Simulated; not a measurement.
# Charge states of V_Be(2) in Be₃N₂

A Be vacancy (V_Be(2)) in Be₃N₂ (P6₃/mmc), in a supercell of 120 atoms, by PBEsol. The number in brackets tells inequivalent sites apart, in the order of the run's input. Zero on the horizontal axis is the valence edge.

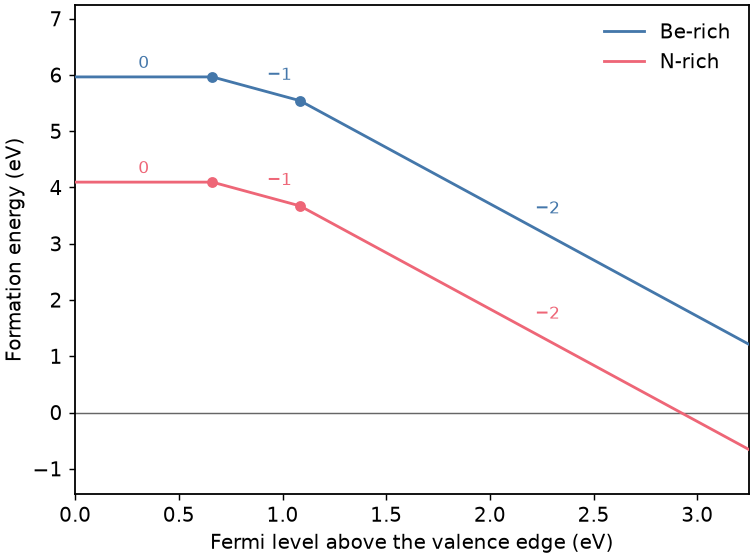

As the Fermi level rises through the gap, the lowest state goes 0 → −1 → −2. The transition levels are ε(0/−1) = 0.66 eV and ε(−1/−2) = 1.08 eV, counted from the valence edge. Going from Be-rich to N-rich conditions lowers all formation energies by 1.87 eV and leaves the transition levels where they are. Under N-rich conditions the energy falls below zero for some positions of the Fermi level, where the crystal would take up the defect by itself. Compounds other than the host aren't considered in these limits. Charge states from +1 to −2 were run. Charged states carry corrections for the periodic images and the potential's zero, of up to 0.76 eV. The gap of 3.25 eV is that of PBEsol, which is as a rule too small; with a hybrid functional levels can move by several tenths of an eV too. Whether Be₃N₂ takes this structure at room conditions isn't tested here.

Unless a measurement is named, the values are calculated.

Wall times in the study that this comes from, which may hold more runs than are used here, all on 4 threads of Arm Neoverse V1, shared host:

| run | level | formula | atoms | charge | k-mesh | cutoff | runs | wall time |
| --- | --- | --- | --- | --- | --- | --- | --- | --- |
| relaxation of atoms | PBEsol | Be71N48 | 119 | -2 | 1×1×1 | 420 eV | 1 | 67 s |
| relaxation of atoms | PBEsol, spin-polarised | Be71N48 | 119 | -1 | 1×1×1 | 420 eV | 1 | 7.1 min |
| relaxation of atoms | PBEsol | Be71N48 | 119 | 0 | 1×1×1 | 420 eV | 1 | 8.2 min |
| relaxation of atoms | PBEsol, spin-polarised | Be71N48 | 119 | 0 | 1×1×1 | 420 eV | 1 | 2.4 min |
| relaxation of atoms | PBEsol, spin-polarised | Be71N48 | 119 | +1 | 1×1×1 | 420 eV | 2 | 3.9 to 8.7 min each |
| relaxation of atoms | PBEsol | Be3N2 | 30 | 0 | 2×2×1 | 420 eV | 1 | 2.5 s |
| SCF and bands | PBEsol | Be3N2 | 10 | 0 | 11×11×3 | 420 eV | 2 | 2.6 s each |
| SCF, from a saved state | PBEsol | Be71N48 | 119 | -2 | 2×2×2 | 420 eV | 1 | 2 min |
| SCF, from a saved state | PBEsol | Be71N48 | 119 | 0 | 2×2×2 | 420 eV | 5 | 1.9 to 2.2 min each |
| SCF and fields at the nuclei, from a saved state | PBEsol, spin-polarised | Be71N48 | 119 | -1 | 2×2×2 | 420 eV | 1 | 4.9 min |
| SCF and fields at the nuclei, from a saved state | PBEsol, spin-polarised | Be71N48 | 119 | 0 | 2×2×2 | 420 eV | 1 | 4.5 min |
| SCF and fields at the nuclei, from a saved state | PBEsol, spin-polarised | Be71N48 | 119 | +1 | 2×2×2 | 420 eV | 2 | 4.6 to 4.7 min each |
| SCF | PBEsol | Be3N2 | 30 | 0 | 4×4×2 | 420 eV | 1 | 3.1 s |
| place-levels (post-processing) | PBEsol | Be71N48 | 119 | 0 | – | – | 1 | 0.99 s |

Each time is that of one step. Some steps read the files of earlier runs, which need not all be listed here.
